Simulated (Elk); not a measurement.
# Dielectric function and optical constants of BeS

Aim: the dielectric function of BeS, and the optical constants that follow from it. The cell comes from an older database entry, whose edges can differ from later determinations, mostly by under a per cent.

Program: Elk 11.2.3 (patched build). Level of theory: DFT, PBE, all-electron APW+lo, Dirac cores, scalar-relativistic bands, independent-particle optical response without local fields. Results are calculated unless marked as measured.

The database entry behind the starting cell differs from later determinations by our own check (0.1 to 0.3 % short, probably kX units), so it need not match the best structure at ambient conditions.

**1. The structure**

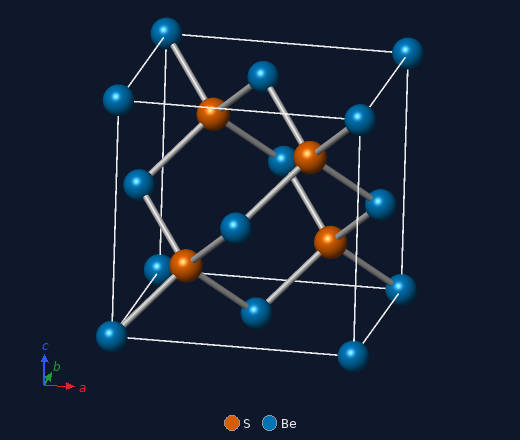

The cell as given, slightly off an axis (sulfur orange, beryllium blue). This picture shows the conventional cell, with its axes. Bonds to atoms that aren't drawn are left out. Some periodic images of atoms are drawn too.

**2. Ground state**

First the ground state: is it a metal or has it a gap?

This step: DFT, PBE, all-electron APW+lo, Dirac cores, scalar-relativistic bands, ground state (Elk 11.2.3 (patched build)).

Input file elk.in:

```
tasks
  0
  120

xctype
  20

nempty
  14

lorbcnd
  .true.

rgkmax
  7.0

swidth
  0.0018375

maxscl
  100

epsengy
  1e-05

sppath
  './'

avec
  0.000000000000 4.582585852217 4.582585852217
  4.582585852217 0.000000000000 4.582585852217
  4.582585852217 4.582585852217 0.000000000000

atoms
  2
  'S.in'
  1
  0.750000000000 0.750000000000 0.750000000000   0.000 0.000 0.000
  'Be.in'
  1
  0.000000000000 0.000000000000 0.000000000000   0.000 0.000 0.000

ngridk
  12 12 12
```

Started as:

```bash
$ OMP_NUM_THREADS=4 elk
```

Numbers of over 12 decimals in the logs are rounded to 6 here.

Log:

```text
┌─────────────────────────┐
│ Elk code version 11.2.3 │
└─────────────────────────┘

All units are atomic (Hartree, Bohr, etc.)

┌─────────────────────────────────────────────────┐
│ Ground-state run starting from atomic densities │
└─────────────────────────────────────────────────┘

Lattice vectors :
   0.000000000       4.582585852       4.582585852
   4.582585852       0.000000000       4.582585852
   4.582585852       4.582585852       0.000000000

Reciprocal lattice vectors :
 -0.6855502013      0.6855502013      0.6855502013
  0.6855502013     -0.6855502013      0.6855502013
  0.6855502013      0.6855502013     -0.6855502013

Unit cell volume      :    192.4694590
Brillouin zone volume :    1.288777008

Muffin-tin inner radius fraction :   0.1000000000E-01

Nuclei treated as point charges

Species : 1 (S)
 parameters loaded from : S.in
 name : sulphur
 nuclear charge    :   -16.00000000
 electronic charge :    16.00000000
 atomic mass :    58450.91931
 muffin-tin radius :    2.155249670
 number of radial points in muffin-tin :    793
 inner part over the whole radius :   0.9952083814E-02
 number on inner part of muffin-tin    :    554
 approximate nuclear radius :   0.6195814986E-04
 number of mesh points to nuclear radius :    251
 atomic positions (lattice), magnetic fields (Cartesian) :
  1 :   0.00000000  0.00000000  0.00000000    0.00000000  0.00000000  0.00000000

Species : 2 (Be)
 parameters loaded from : Be.in
 name : beryllium
 nuclear charge    :   -4.000000000
 electronic charge :    4.000000000
 atomic mass :    16428.20280
 muffin-tin radius :    1.763386093
 number of radial points in muffin-tin :    593
 inner part over the whole radius :   0.9891453673E-02
 number on inner part of muffin-tin    :    403
 approximate nuclear radius :   0.4290726161E-04
 number of mesh points to nuclear radius :    156
 atomic positions (lattice), magnetic fields (Cartesian) :
  1 :   0.25000000  0.25000000  0.25000000    0.00000000  0.00000000  0.00000000

Total number of atoms per unit cell :    2
Total muffin-tin volume :    64.90386144
 ratio of muffin-tin to unit cell volume :   0.3372164175

Spin treatment :
 spin-unpolarised

Number of Bravais lattice symmetries :   48
Number of crystal symmetries         :   24
Crystal has no inversion symmetry
Complex Hermitian eigensolver will be used

k-point grid :     12    12    12
k-point offset :    0.000000000       0.000000000       0.000000000
k-point set is reduced with full crystal symmetry group
Total number of k-points :      116

Muffin-tin radius times maximum |G+k| :    7.000000000
 using average radius
Maximum |G+k| for APW functions       :    3.572671931
Maximum (1/2)|G+k|²                   :    6.381992365
Maximum |G| for potential and density :    12.00000000
Constant for pseudocharge density :    6
 order of it for each species :   13  13
 order of it for pair densities of each species (exact exchange by exxq0 0: 13) :   12   7
Radial integration step length :    1

G-vector grid sizes :     25    25    25
Number of G-vectors :     5601

Maximum angular momentum used for
 APW functions            :    8
 outer part of muffin-tin :    6
 inner part of muffin-tin :    2

Total nuclear charge    :   -20.00000000
Total core charge       :    12.00000000
Total valence charge    :    8.000000000
Total excess charge     :    0.000000000
Total electronic charge :    20.00000000

Effective Wigner radius, rₛ :    1.319515229

Number of empty states         :     28
Total number of valence states :     33
Total number of core states    :     12

Conduction state local-orbitals added automatically
Third-order local-orbitals added for an l without core states : F
Total number of local-orbitals :    107

Exchange-correlation functional :     20     0     0
 Perdew-Burke-Ernzerhof, Phys. Rev. Lett. 77, 3865 (1996)
 gradient requirement :    1
 generalised gradient approximation (GGA)

Smearing type :    3
 Fermi-Dirac
Smearing width :   0.1837500000E-02
Effective electronic temperature (K) :    580.2366081

Mixing type :    3
 Broyden mixing, J. Phys. A: Math. Gen. 17, L317 (1984)

Kohn-Sham potential initialised from atomic data

┌──────────────────────────────┐
│ Self-consistent loop started │
└──────────────────────────────┘

┌─────────────────┐
│ Loop number : 1 │
└─────────────────┘

Energies :
 Fermi                       :     0.75473283902472E-01
 sum of occupied eigenvalues :     -232.30249643643
 electron kinetic            :      415.79254006976
 core electron kinetic       :      401.18521706393
 Coulomb                     :     -801.51696064289
 Coulomb potential           :     -608.70483329457
 nuclear-nuclear             :     -73.633662598087
 electron-nuclear            :     -848.43236095684
 Hartree                     :      120.54906291204
 Madelung                    :     -497.16454399560
 xc potential                :     -39.390203211617
 exchange                    :     -27.851431847573
 correlation                 :    -0.759411
 electron entropic           :    -0.37651867121899E-11
 total energy                :     -414.33526355622

Density of states at Fermi energy :   0.5441118381E-07
 (states/Hartree/unit cell)

Estimated indirect band gap :   0.1218554440
 from k-point 1 to k-point 58
Estimated direct band gap   :   0.2094436491
 at k-point 1

Charges :
 core                        :    12.00000000
 valence                     :    8.000000000
 interstitial                :    2.613539389
 muffin-tins (core leakage)
  species : 1 (S)
   atom 1                    :    14.58308276     (  0.9530060856E-04)
  species : 2 (Be)
   atom 1                    :    2.803377851     (  0.1395135179E-02)
 total in muffin-tins        :    17.38646061
 total calculated charge     :    19.99848821
 total charge                :    20.00000000
 error                       :   0.1511787988E-02

┌─────────────────┐
│ Loop number : 2 │
└─────────────────┘

Energies :
 Fermi                       :     0.76501288212493E-01
 sum of occupied eigenvalues :     -232.27851843514
 electron kinetic            :      414.68663032591
 core electron kinetic       :      400.38325859991
 Coulomb                     :     -801.51208954882
 Coulomb potential           :     -608.70350349243
 nuclear-nuclear             :     -73.633662598087
 electron-nuclear            :     -848.42381099871
 Hartree                     :      120.54538404798
 Madelung                    :     -497.16033780261
 xc potential                :     -38.261645268622
 exchange                    :     -27.851044723344
 correlation                 :    -0.759423
 electron entropic           :    -0.37651686956789E-11
 total energy                :     -415.43592653537

Density of states at Fermi energy :   0.5441120876E-07
 (states/Hartree/unit cell)

Estimated indirect band gap :   0.1217687005
 from k-point 1 to k-point 58
Estimated direct band gap   :   0.2094256117
 at k-point 1

Charges :
 core                        :    12.00000000
 valence                     :    8.000000000
 interstitial                :    2.614054285
 muffin-tins (core leakage)
  species : 1 (S)
   atom 1                    :    14.58279360     (  0.9532381799E-04)
  species : 2 (Be)
   atom 1                    :    2.803152116     (  0.1395142105E-02)
 total in muffin-tins        :    17.38594572
 total calculated charge     :    19.99848807
 total charge                :    20.00000000
 error                       :   0.1511933614E-02

RMS change in Kohn-Sham potential (target) :    7.048957014     (  0.1000000000E-05)
Absolute change in total energy (target)   :    1.100662979     (  0.1000000000E-04)

[... 12 loops left out ...]

┌──────────────────┐
│ Loop number : 15 │
└──────────────────┘

Energies :
 Fermi                       :     0.188550
 sum of occupied eigenvalues :     -229.82012010589
 electron kinetic            :      415.69838655094
 core electron kinetic       :      400.98471711713
 Coulomb                     :     -801.16019000065
 Coulomb potential           :     -608.59797960949
 nuclear-nuclear             :     -73.633662598087
 electron-nuclear            :     -847.81062642767
 Hartree                     :      120.28409902510
 Madelung                    :     -496.86120019591
 xc potential                :     -36.920527047347
 exchange                    :     -27.823084161541
 correlation                 :    -0.760387
 electron entropic           :    -0.37652746826847E-11
 total energy                :     -414.04527490578

Density of states at Fermi energy :   0.5441146762E-07
 (states/Hartree/unit cell)

Estimated indirect band gap :   0.1146942091
 from k-point 1 to k-point 58
Estimated direct band gap   :   0.2092707920
 at k-point 1

Charges :
 core                        :    12.00000000
 valence                     :    8.000000000
 interstitial                :    2.654970977
 muffin-tins (core leakage)
  species : 1 (S)
   atom 1                    :    14.56465203     (  0.9646455252E-04)
  species : 2 (Be)
   atom 1                    :    2.780376992     (  0.1384968970E-02)
 total in muffin-tins        :    17.34502902
 total calculated charge     :    19.99848960
 total charge                :    20.00000000
 error                       :   0.1510399483E-02

RMS change in Kohn-Sham potential (target) :   0.1673161290E-06 (  0.1000000000E-05)
Absolute change in total energy (target)   :   0.5611814572E-05 (  0.1000000000E-04)

Convergence targets achieved

┌──────────────────┐
│ Loop number : 16 │
└──────────────────┘

Energies :
 Fermi                       :     0.188550
 sum of occupied eigenvalues :     -229.82011985515
 electron kinetic            :      415.69838662874
 core electron kinetic       :      400.98471715777
 Coulomb                     :     -801.16018979482
 Coulomb potential           :     -608.59797948286
 nuclear-nuclear             :     -73.633662598087
 electron-nuclear            :     -847.81062612783
 Hartree                     :      120.28409893110
 Madelung                    :     -496.86120005339
 xc potential                :     -36.920527001028
 exchange                    :     -27.823084147169
 correlation                 :    -0.760387
 electron entropic           :    -0.37652745288207E-11
 total energy                :     -414.04527460862

Density of states at Fermi energy :   0.5441146729E-07
 (states/Hartree/unit cell)

Estimated indirect band gap :   0.1146941908
 from k-point 1 to k-point 58
Estimated direct band gap   :   0.2092707947
 at k-point 1

Charges :
 core                        :    12.00000000
 valence                     :    8.000000000
 interstitial                :    2.654970981
 muffin-tins (core leakage)
  species : 1 (S)
   atom 1                    :    14.56465204     (  0.9646455532E-04)
  species : 2 (Be)
   atom 1                    :    2.780376982     (  0.1384968965E-02)
 total in muffin-tins        :    17.34502902
 total calculated charge     :    19.99848960
 total charge                :    20.00000000
 error                       :   0.1510399457E-02

┌──────────────────────────────┐
│ Self-consistent loop stopped │
└──────────────────────────────┘

Warning : core states of species 2 leak from the muffin-tin :   0.1384968965E-02

Wrote STATE.OUT
```

Wall time 14 s (4 threads of Arm Neoverse V2, shared host); peak memory 0.1 GiB.

Numbers from this step:

| Item | Value |
| --- | --- |
| total energy | -414.0 Ha |
| Fermi energy | 5.131 eV |
| DOS at the Fermi level | 2.00e-9 states/eV/cell |
| gap on the k-mesh | 3.121 eV |
| direct gap on the mesh | 5.695 eV |

There is a gap, 3.12 eV on this mesh (points off the mesh can give less), so no carriers' term is needed.

**3. Independent particles**

With the density converged, the vertical transitions are summed over the zone.

This step: DFT, PBE, all-electron APW+lo, Dirac cores, scalar-relativistic bands, independent-particle optical response without local fields (Elk 11.2.3 (patched build)).

Edit elk.in of step 2 so:

```diff
@@ -1,4 +1,6 @@
 tasks
-  0
-  120
+  121
+
+optcomp
+  1 1
 
@@ -17,9 +19,7 @@
 swidth
-  0.0018375
+  0.0055124
 
-maxscl
-  100
-
-epsengy
-  1e-05
+wplot
+  400 100 0
+  0.0 0.80849
```

Started as:

```bash
$ OMP_NUM_THREADS=4 elk
```

Log:

```text
┌─────────────────────────────────┐
│ Elk code version 11.2.3 started │
└─────────────────────────────────┘

Info(readinput): the functional depends on the density's gradient
 muffin-tin radial points multiplied by    2.00000
 (not where nrmtscf is given)

┌────────────────────┐
│ Current task : 121 │
└────────────────────┘
Info(checkmt): changed muffin-tin radius of species 1 (S) from   2.2000 to   2.1552
Info(checkmt): changed muffin-tin radius of species 2 (Be) from   1.8000 to   1.7634

Info(findsymcrys): atomic basis shift (lattice) :
  0.2500000000      0.2500000000      0.2500000000
See GEOMETRY.OUT for new atomic positions

Info(dielectric):
 dielectric tensor written to EPSILON_ij.OUT
 optical conductivity written to SIGMA_ij.OUT
 for components
  i = 1, j = 1

┌──────────────────┐
│ Elk code stopped │
└──────────────────┘
```

The job ended after 1.4 s (4 threads; peak memory 0.04 GiB).

Read-outs, printed or worked out from the files:

```
electronic dielectric constant ε∞, mean over x, y and z (by symmetry where fewer were run) : 5.540
main peak of Im epsilon, first axis                                                        : 6.939 eV
```

Values under the direct gap are tails of Lorentzian lines. The Im ε, E ∥ x by photon energy; read off at these points:

| photon energy (eV) | Im ε, E ∥ x |
| --- | --- |
| 0 | 0 |
| 1 | 0.0254 |
| 2 | 0.0578 |
| 3 | 0.110 |
| 4 | 0.222 |
| 5 | 0.620 |
| 6 | 8.34 |
| 7 | 18.5 |
| 8 | 9.81 |
| 9 | 5.78 |
| 10 | 3.95 |
| 11 | 1.81 |
| 12 | 2.35 |
| 13 | 1.22 |
| 14 | 0.878 |
| 15 | 0.821 |
| 16 | 0.498 |
| 17 | 0.588 |
| 18 | 0.312 |
| 19 | 0.348 |
| 20 | 0.388 |
| 21 | 0.167 |

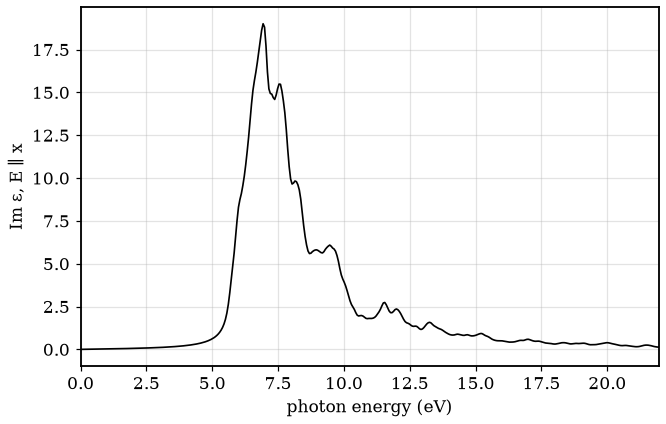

Im ε, E ∥ x against photon energy.

Table of Re ε, E ∥ x by photon energy:

| photon energy (eV) | Re ε, E ∥ x |
| --- | --- |
| 0 | 5.54 |
| 1 | 5.62 |
| 2 | 5.89 |
| 3 | 6.43 |
| 4 | 7.48 |
| 5 | 9.90 |
| 6 | 14.7 |
| 7 | 2.98 |
| 8 | -4.08 |
| 9 | -2.84 |
| 10 | -4.29 |
| 11 | -1.94 |
| 12 | -1.84 |
| 13 | -1.20 |
| 14 | -1.23 |
| 15 | -0.744 |
| 16 | -0.647 |
| 17 | -0.388 |
| 18 | -0.227 |
| 19 | -0.0889 |
| 20 | -0.0187 |
| 21 | 0.0391 |

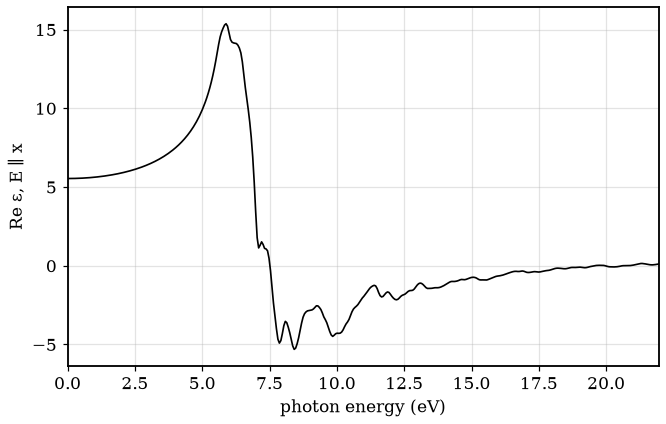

Re ε, E ∥ x, plotted against photon energy.

The loss function −Im 1/ε at q → 0, E ∥ x has structure finer than the step of the table below, so its rows give means over 2 eV, whole bins alone (the curve runs from 0 to 21.9 eV). Peaks (eV: height): 19.5: 3.61, 21.0: 5.71, 21.8: 5.30.

Values under the direct gap are tails of Lorentzian lines. Table of loss function −Im 1/ε at q → 0, E ∥ x by energy loss; means over each step:

| energy loss (eV) | loss function −Im 1/ε at q → 0, E ∥ x |
| --- | --- |
| 2 | 0.00169 |
| 4 | 0.00412 |
| 6 | 0.0263 |
| 8 | 0.0871 |
| 10 | 0.144 |
| 12 | 0.287 |
| 14 | 0.450 |
| 16 | 0.863 |
| 18 | 1.91 |
| 20 | 3.51 |

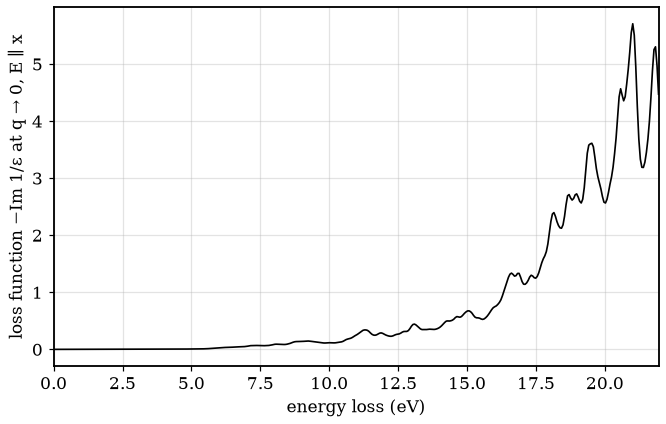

Loss function −Im 1/ε at q → 0, E ∥ x against energy loss.

Table of refractive index n and extinction k by photon energy:

| photon energy (eV) | n | k |
| --- | --- | --- |
| 0 | 2.35 | 0 |
| 2 | 2.43 | 0.0119 |
| 4 | 2.74 | 0.0406 |
| 6 | 3.98 | 1.05 |
| 8 | 1.81 | 2.71 |
| 10 | 0.878 | 2.25 |
| 12 | 0.757 | 1.55 |
| 14 | 0.375 | 1.17 |
| 16 | 0.291 | 0.856 |
| 18 | 0.282 | 0.554 |
| 20 | 0.430 | 0.451 |

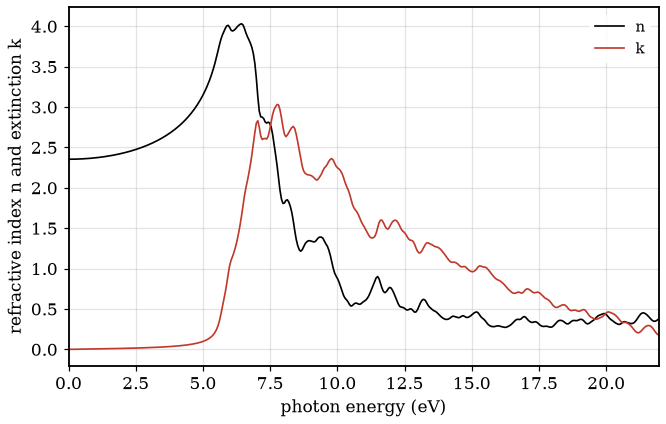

Refractive index n and extinction k, plotted against photon energy.

The reflectivity at normal incidence, E ∥ x has structure finer than the step of the table below, so its rows give means over 1 eV, whole bins alone (the curve runs from 0 to 21.9 eV). Peaks (eV: height): 8.5: 57.0, 10.5: 63.8, 12.3: 54.4, 14.0: 54.2, 15.7: 55.0, 17.6: 45.5, 20.5: 33.5.

Table of reflectivity at normal incidence, E ∥ x by photon energy; means over each step:

| photon energy (eV) | reflectivity at normal incidence, E ∥ x (%) |
| --- | --- |
| 1 | 16.6 |
| 2 | 17.4 |
| 3 | 18.9 |
| 4 | 21.7 |
| 5 | 27.2 |
| 6 | 38.1 |
| 7 | 47.2 |
| 8 | 53.4 |
| 9 | 48.5 |
| 10 | 58.5 |
| 11 | 49.5 |
| 12 | 48.0 |
| 13 | 47.8 |
| 14 | 51.0 |
| 15 | 45.1 |
| 16 | 51.5 |
| 17 | 39.2 |
| 18 | 39.9 |
| 19 | 32.3 |
| 20 | 26.7 |
| 21 | 25.1 |

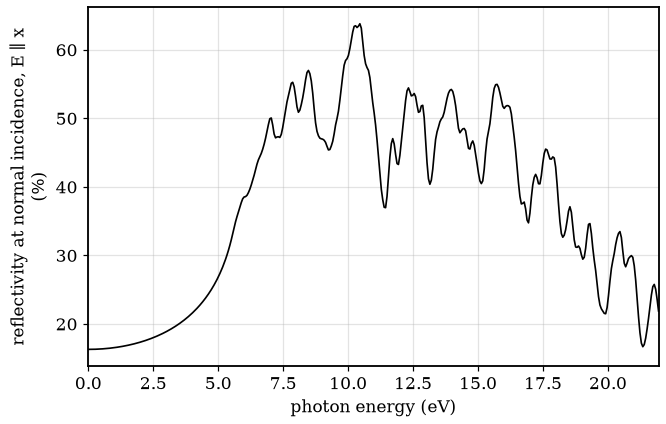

Reflectivity at normal incidence, E ∥ x against photon energy.

Optical constants at common wavelengths, from n + ik = √ε:

| wavelength (nm) | n | k | R (%) | 1/α |
| --- | --- | --- | --- | --- |
| 1550 | 2.36 | 0.004 | 16.5 | 29 µm |
| 1064 | 2.38 | 0.006 | 16.6 | 13 µm |
| 532 | 2.46 | 0.015 | 17.8 | 2.9 µm |
| 405 | 2.55 | 0.023 | 19.0 | 1.4 µm |
| 308 | 2.74 | 0.041 | 21.7 | 593 nm |
| 248 | 3.15 | 0.098 | 26.9 | 201 nm |
| 193 | 4.03 | 1.630 | 42.3 | 9.4 nm |

Below the direct gap, k and the depth come from the tails of the Lorentzian lines, not from transitions.

Rows near the edge hang on the gap, which this functional as a rule makes too small, and phonon-assisted absorption is left out.

**4. Outcome**

```yaml
electronic_dielectric_constant_eps_infinity_mean_over_x_y_and_z_by_symmetry_where_fewer_were_run_independent_particles: 5.54
main_peak_of_im_epsilon_first_axis: 6.94 eV
```

**Reading.** At this level (PBE, independent particles) BeS has ε∞ = 5.54 and n = 2.36 at 1550 nm, and Im ε peaks at 6.9 eV. On the mesh the gap is 3.12 eV and the least direct gap 5.69 eV, so on this mesh the band edges lie at different points. Distinct maxima of Im ε, read by a parabola through the highest points, lie at 6.94 eV (19), 7.56 eV (16) and 11.53 eV (2.7). Excitons and phonon-assisted transitions are missing, and so are local fields; PBE gaps are as a rule too small, which pulls the onset down and ε∞ up. The sum runs over mesh points, so small or evenly spaced maxima can still be ripples of the mesh.

[Machine, clock and banner lines and Python warnings are left out of the logs.]

[Logs are printed without paths, hosts, clocks, repeated set-up lines and the standing remarks that a program may print on its own settings, such as how far it seeks lower states.]

[Hosts, paths, dates, database ids (printed as entryN), source tags and the programs' standing remarks are cut or masked in the printed files.]
